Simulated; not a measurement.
Run report: Rh, single-point calculation

Rh (P1, 8 atoms in the cell), computed with DFT PBEsol, scalar-relativistic, plane waves, PAW, no spin polarisation.

The structure derives from a Materials Project entry. It belongs to a series of runs on one base structure; here: all atoms moved at random, sigma 0.1 A a component, cell strained at random, sigma 0.01. Figures and captions count atoms from 1; the log counts them from 0 in places.

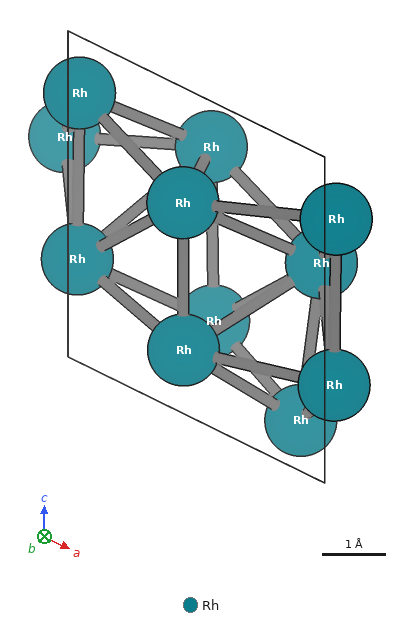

**Figure 1.** The structure as given in the input (ball-and-stick view of the cell of the calculation, along the b axis). An atom can appear more than once, as a periodic image. Near neighbours in the periodic cell (some may lie outside the picture): Rh has 12 Rh at 2.31 to 3.06 Å.

Key numbers

- outcome: converged
- space group (tolerance 0.01 Å): P1 (1)
- electrons treated: 136
- free energy: −50708.0034 eV
- Fermi energy: 22.200 eV
- gap on the k-point mesh: none (metallic)
- pressure: 4.21 GPa
- largest force (length of the vector): 6.038 eV/Å
- hardware: 2 threads of AMD EPYC (Zen 5), 32 GiB of memory available, shared host
- wall time: 24 s (CPU time 48 s)
- peak memory: 1.7 GiB

The input
```yaml
crystal:
  lattice:
    - [-2.6978891615, 0.0116209806, 4.3632281372]
    - [-2.7036494629, -0.0122070795, -4.3668058359]
    - [2.7002617357, -4.695417217, -0.0110278996]
  atoms:
    - { symbol: Rh, position: [0.5675212061, 0.7995781909, 0.329819287] }
    - { symbol: Rh, position: [0.5583377362, 0.7926254669, 0.8606201614] }
    - { symbol: Rh, position: [0.0367199795, 0.284781069, 0.3143803617] }
    - { symbol: Rh, position: [0.0450966715, 0.2683883029, 0.8267914469] }
    - { symbol: Rh, position: [0.4502393024, 0.2119106176, 0.1953025943] }
    - { symbol: Rh, position: [0.4475034156, 0.2126542416, 0.6459541515] }
    - { symbol: Rh, position: [0.9070926776, 0.7168548513, 0.1561984512] }
    - { symbol: Rh, position: [0.9874890111, 0.7132072599, 0.670933546] }
basis:
  ecutwfc: 420
kpoints:
  mp_grid: { grid: [8, 8, 8] }
hamiltonian:
  xc: pbesol
scf:
  occupations: { method: gaussian, width: 0.15 }
output:
  forces: true
  stress: true
  eigenvalues: true
```

Run as:
```bash
dft run input.yaml --threads 2 --pin off --max-ram 5120MiB --backend cpu --events-out ev --progress --plain --runs-dir out
```

What the program printed
```
Engine: dft, x86_64-unknown-linux-gnu
Pseudopotentials: kind: paw
Pseudopotential: Rh, paw, valence charge 17, recommended cutoff 420 eV (normal), Rh.paw
Functional definition: PBEsol
  exchange = pbesol_x
  correlation = pbesol_c
Crystal: 8 atoms, lattice volume = 110.714 Å³
Basis set: ecut = 420 eV, 2139 PW (Γ), exchange–correlation on 72×72×80 points (8 copies of the dense FFT grid, shifted against one another)
Bands: 82, of which v1, the nominal top of the filled ones, is band 68 counted from 1 (67 counted from 0)
Symmetry: 1 space group operations
Space group: P1 (ITA 1), of the structure as read, at distance tolerance 4.8e-5 Å
k-points: 260 of 512 (time reversal used)
Non-local potential: Rh, projectors of the file, l = 0: 3, l = 1: 2, l = 2: 2, l = 3: 1
PAW form: soft (Blöchl's): semilocal exchange-correlation on the pseudo side does not see the compensation charge
PAW frozen core: Rh, regenerated for the run's functional, and the local potential with it (the file was generated under x = pbe(κ = 0.804, μ = 0.2195149727645171), c = pbe(β = 0.06672455060314922))
PAW one-centre angular grid: Rh, 590 points (default); XC on 64 Gauss nodes
Initial density: superposition of atomic densities (neutral atoms: chi_scale 0, normalization atom), corrected by the library's trained network
Initial wavefunctions: pseudopotential atomic-orbital guess
Functional: x = pbesol(κ = 0.804, μ = 0.12345679012345678), c = pbesol(β = 0.046)
SCF iter   1: F=—  HF=-50708.036743 eV  |F-HF|=—  |Δ(HF+E_count)|=         —  Δρ=1.48e-2  dr2=1.66e-1  ethr=1.77e-3  ⟨swp⟩=5.3  Hψ=70770  notcnv=0  defer=134
preconditioner: auto → Kerker (q_TF=auto, 2.823 Å⁻¹)  [metal: Δε(μ)=0.001 eV  Ē_g=6.542 eV  σ=0.150 eV  W_gap=0.00  n_scr=44 (ndim 8)  ℏωp=29.9 eV  f_vac=0.000  D(μ)=13.17/eV (n_scr^D=182)]
SCF iter   2: F=—  HF=-50708.011801 eV  |F-HF|=—  |Δ(HF+E_count)|=   2.49e-2  Δρ=6.94e-3  dr2=3.55e-2  ethr=1.22e-4  ⟨swp⟩=1.5  Hψ=29206  notcnv=0  defer=134
SCF iter   3: F=—  HF=-50708.003458 eV  |F-HF|=—  |Δ(HF+E_count)|=   8.34e-3  Δρ=1.25e-3  dr2=1.02e-3  ethr=2.61e-5  ⟨swp⟩=2.0  Hψ=29301  notcnv=0  defer=134
SCF iter   4: F=—  HF=-50708.003427 eV  |F-HF|=—  |Δ(HF+E_count)|=   3.07e-5  Δρ=1.85e-4  dr2=4.87e-5  ethr=7.49e-7  ⟨swp⟩=2.6  Hψ=35614  notcnv=0  defer=134
SCF iter   5: F=—  HF=-50708.003419 eV  |F-HF|=—  |Δ(HF+E_count)|=   8.67e-6  Δρ=6.42e-5  dr2=6.30e-6  ethr=3.58e-8  ⟨swp⟩=2.1  Hψ=38492  notcnv=0  defer=134
SCF iter   6: F=—  HF=-50708.003418 eV  |F-HF|=—  |Δ(HF+E_count)|=   1.04e-6  Δρ=2.03e-5  dr2=3.79e-7  ethr=4.64e-9  ⟨swp⟩=2.3  Hψ=30249  notcnv=0  defer=134
SCF iter   7: F=-50708.003418 eV  HF=-50708.003418 eV  |F-HF|=2.18e-8  |Δ(HF+E_count)|=   5.70e-8  Δρ=5.57e-6  dr2=3.63e-8  ethr=7.35e-11  ⟨swp⟩=8.7  Hψ=76014  notcnv=0
SCF 1 converged in 7 iterations: F = -50708.003418 eV  dr2 = 3.63e-8
  greatest PAW one-centre occupation: 1.000 electrons in one spin orbital (limit 2), on the Rh atom at site 6 (counted from 0), in its partial waves of l = 0
SCF converged after 7 iterations
Free energy (F): -50708.003418 eV
Harris-Foulkes:  -50708.003418 eV  (|F-HF|=2.18e-8)
Internal energy: -50707.853108 eV  (E = F + TS)
E sigma→0 (E₀):  -50707.928263 eV
Entropy (-TS):   -0.150310 eV (-18.789 meV/atom)
Fermi energy:    22.199913 eV
--- Per-component energies (eV) ---
  E_band       = -725.141820
  E_kinetic    = 4592.411457
  E_local      = -12886.997295  (includes V_loc(G=0)·N_el)
  E_nonlocal   = 2855.028763
  E_hartree    = 4557.539237
  E_xc         = -1765.812266
  E_vxc        = -2224.946991  (∫ρ·V_xc dr)
  E_paw        = -28192.460817  (= ΣΔE_a)
  E_vpaw       = -2175.716996  (= ΣTr[D̂ρ^β])
  E_aug_tail   = 0.006712  (compensation charges beyond the density's cutoff)
  E_ewald      = -19869.778497
  E_core_change = 2.209598  (= ΣΔE_core)
  E_smearing   = -0.150310  (= −TS)
  E_closure    = 0.000000  (closes the sum)
  Σ components = -50708.003418   (vs F -50708.003418, Δ=0.00e0)
--- Forces (eV/Å), atoms counted from 1 ---
  atom   1  Rh     2.53042191    -1.53093811    -2.47541085
  atom   2  Rh    -0.78909966     3.38670184    -2.55887944
  atom   3  Rh    -0.54684051    -1.27559043    -1.55235047
  atom   4  Rh    -0.33986247    -0.23175675    -1.09918523
  atom   5  Rh    -1.29383974     1.80207412     0.86055916
  atom   6  Rh     0.59567855    -1.44248797     1.20342365
  atom   7  Rh    -1.06943918    -0.72998150     5.89768022
  atom   8  Rh     0.91297392     0.02197666    -0.27583720
  max |Σ_I F_I| component: 7.18e-6 eV/Å
--- Stress (GPa, compression-positive) ---
        0.494320      -3.002495      -2.884252
       -3.002496       4.390536      -1.126681
       -2.884252      -1.126681       7.753602
  P = ⅓ Tr σ = 4.2128 GPa (42.128 kbar)
--- Band table (eV; the first three rows and the last of 260) ---
  k-point 0: bands = ["-56.8475", "-56.6823", "-56.6650", "-56.6276", "-56.6198", "-56.5552", "-56.4958", "-56.4551", "-25.3863", "-25.0945", "-25.0046", "-24.9905", "-24.9229", "-24.8654", "-24.7978", "-24.6015", "-24.5393", "-24.5177", "-24.4662", "-24.4246", "-24.3962", "-24.3879", "-24.3640", "-24.3553", "-24.3334", "-24.3154", "-24.2936", "-24.2626", "-24.2424", "-24.1791", "-24.1737", "-24.1650", "14.0809", "15.6177", "15.7783", "16.0103", "16.0260", "16.0892", "16.1605", "16.4423", "16.5615", "16.9326", "17.0619", "17.7460", "17.7792", "18.5316", "18.9177", "18.9970", "19.0167", "19.2820", "19.4305", "19.5639", "19.6081", "19.9397", "20.0366", "20.1847", "20.4009", "20.4671", "20.7403", "21.0360", "21.5437", "21.7415", "21.8594", "21.9133", "22.1993", "22.2746", "22.5614", "22.6861", "22.7057", "22.7488", "22.7853", "22.8153", "22.9949", "23.1970", "24.4943", "24.6625", "25.0678", "25.1862", "25.4161", "27.2048", "30.1996", "30.8040"]
  k-point 1: bands = ["-56.8460", "-56.6830", "-56.6652", "-56.6276", "-56.6195", "-56.5563", "-56.4956", "-56.4551", "-25.3804", "-25.0895", "-24.9992", "-24.9807", "-24.9110", "-24.8534", "-24.7852", "-24.6119", "-24.5420", "-24.5211", "-24.4787", "-24.4382", "-24.4125", "-24.3861", "-24.3601", "-24.3476", "-24.3318", "-24.3114", "-24.2899", "-24.2665", "-24.2502", "-24.1956", "-24.1752", "-24.1659", "14.2180", "15.6942", "15.8586", "16.0673", "16.0988", "16.1892", "16.2475", "16.5302", "16.5753", "17.0020", "17.1304", "17.7999", "17.8462", "18.5498", "18.7120", "19.0126", "19.0875", "19.3074", "19.4418", "19.4971", "19.5789", "19.8547", "19.9049", "20.1171", "20.2912", "20.3844", "20.5252", "20.9606", "21.2331", "21.4039", "21.5836", "21.8773", "21.9823", "22.1842", "22.3632", "22.4727", "22.5309", "22.6143", "22.7030", "22.7978", "22.9339", "24.0139", "24.2527", "24.8053", "25.0640", "25.3183", "25.6582", "28.3932", "30.2017", "31.0228"]
  k-point 2: bands = ["-56.8425", "-56.6846", "-56.6659", "-56.6275", "-56.6188", "-56.5588", "-56.4954", "-56.4551", "-25.3656", "-25.0775", "-24.9857", "-24.9565", "-24.8789", "-24.8199", "-24.7519", "-24.6307", "-24.5584", "-24.5432", "-24.4925", "-24.4675", "-24.4321", "-24.3928", "-24.3643", "-24.3394", "-24.3286", "-24.3078", "-24.2835", "-24.2743", "-24.2580", "-24.2358", "-24.1809", "-24.1683", "14.6107", "15.8866", "16.0745", "16.2385", "16.2892", "16.4272", "16.4752", "16.6022", "16.7918", "17.2221", "17.3270", "17.9468", "17.9983", "18.4092", "18.5979", "18.8044", "19.0689", "19.2400", "19.2745", "19.4594", "19.5471", "19.6106", "19.8235", "19.8932", "20.0104", "20.1372", "20.3123", "20.4625", "20.6894", "20.8090", "21.0291", "21.3837", "21.5696", "21.9311", "22.1862", "22.3515", "22.4181", "22.5263", "22.6514", "22.7471", "22.8361", "22.9938", "25.3817", "25.4131", "25.6136", "25.8439", "26.1038", "29.9891", "30.2382", "31.2403"]
  k-point 259: bands = ["-56.8297", "-56.6754", "-56.6627", "-56.6455", "-56.6202", "-56.5598", "-56.4936", "-56.4622", "-25.3094", "-25.0107", "-24.9035", "-24.8559", "-24.7504", "-24.7173", "-24.6871", "-24.6428", "-24.5950", "-24.5674", "-24.5530", "-24.5215", "-24.4653", "-24.4382", "-24.3998", "-24.3825", "-24.3507", "-24.3470", "-24.3417", "-24.2885", "-24.2780", "-24.2638", "-24.2571", "-24.2003", "16.3697", "16.4031", "16.5403", "16.6013", "16.7655", "16.8317", "17.0260", "17.0962", "17.3764", "17.4497", "17.6000", "17.7319", "17.9109", "17.9666", "18.1670", "18.2353", "18.4526", "18.6296", "18.9413", "19.0738", "19.1391", "19.3044", "19.5249", "19.7032", "19.7907", "19.8552", "20.1205", "20.1370", "20.3834", "20.5092", "20.9987", "21.2484", "21.5111", "21.8771", "21.9552", "22.0364", "22.2597", "22.3512", "22.4421", "22.6904", "22.7046", "22.9642", "23.0388", "23.5028", "24.5408", "25.2725", "30.3919", "31.0364", "31.5071", "31.6479"]
```

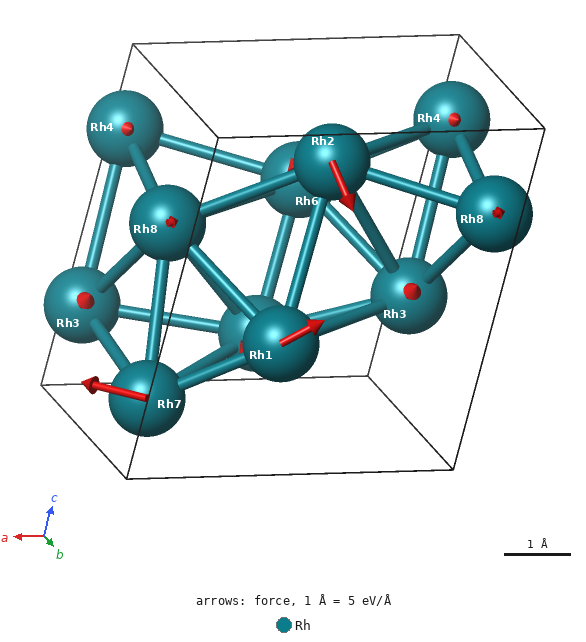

**Figure 2.** Forces on the atoms as red arrows (ball-and-stick view of the cell of the calculation, seen at an oblique angle; atoms are numbered from 1 in the order of the input). The largest act on Rh7 (6.04 eV/Å); Rh2 (4.32 eV/Å); Rh1 (3.86 eV/Å); Rh5 (2.38 eV/Å), among others. The geometry is not a stationary point of this energy.
